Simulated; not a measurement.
TlF

```yaml
crystal:
  lattice:
    - [0.00000, 0.00000, -6.61373]
    - [0.00000, 6.02124, 0.00000]
    - [5.18548, 0.00000, 0.00000]
  atoms:
    - { symbol: Tl, position: [0.26704, 0.99678, 0.75000] }
    - { symbol: Tl, position: [0.26704, 0.50320, 0.25000] }
    - { symbol: Tl, position: [0.73296, 0.49675, 0.75000] }
    - { symbol: Tl, position: [0.73296, 0.00322, 0.25000] }
    - { symbol: F, position: [0.63468, 0.08836, 0.75000] }
    - { symbol: F, position: [0.63468, 0.41161, 0.25000] }
    - { symbol: F, position: [0.36532, 0.58837, 0.75000] }
    - { symbol: F, position: [0.36532, 0.91160, 0.25000] }
```

Space group Pbcm.

Method: DFT PBE, scalar-relativistic, plane waves, PAW.

Core electrons are frozen (PAW), and the valence fields are smoothed inside the atomic spheres.

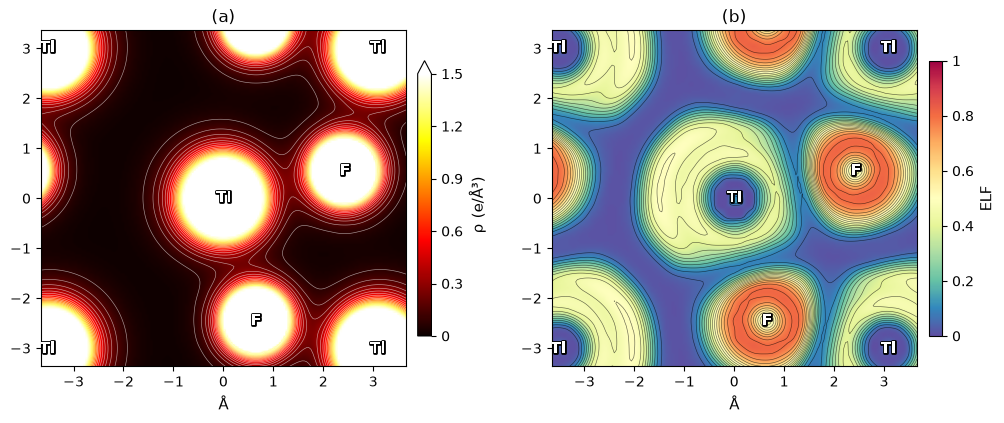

Figure 1. (a) valence charge density (pseudo); (b) electron localisation function on the (001) plane of the conventional cell.

### Interpret the plot.

The plane passes through Tl and F nuclei. Tl–F (2.49 Å): ρ is about 0.29 e/Å³ halfway; the ELF is about 0.10 at the midpoint (no shared electron pair shows on this line). Tl–F (2.54 Å): ρ at the midpoint is about 0.26 e/Å³; the ELF is about 0.10 at the midpoint; no shared electron pair shows on this line. Between the atoms the lowest density in this plane is 0.01 e/Å³. The ELF also peaks beside F, away from the bonds: lone-pair regions.

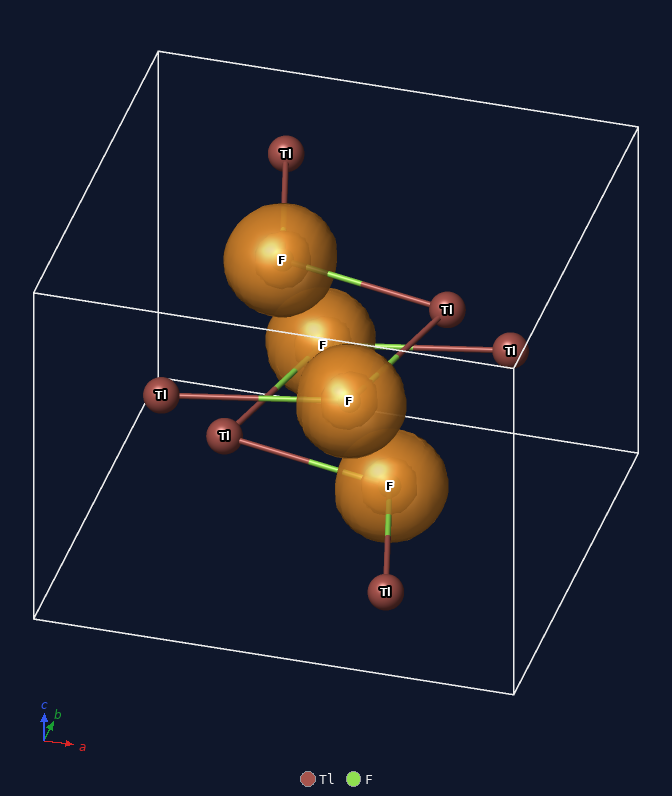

Figure 2. Isosurface of the ELF at 0.75 (orange), seen at an oblique angle. Only the valence region is drawn (cores and ρ < 0.01 e/Å³ removed). Sticks mark near contacts.

### What do the ELF domains correspond to?

The surface consists of four regions wrapped around F (the valence shell of each), counted in one cell of 8 atoms. Any copies at cell faces, edges or corners count once.

### Metal or insulator at this level of theory?

It is gapped, with a Kohn–Sham gap of 3.4 eV on the k-point mesh (the band edges may lie off the mesh, which would make the gap smaller).

Run time: the PBE cell relaxation behind this (8 atoms in its input) took 1.9 min (wall time) on 4 threads of Arm Neoverse V1, with a peak memory of 0.6 GiB. Launch command: `dft run input.yaml --threads 4 --pin off --max-ram 10240MiB --backend cpu --events-out ev --progress --plain --runs-dir out`. The host was shared with other jobs. The program was a development build.
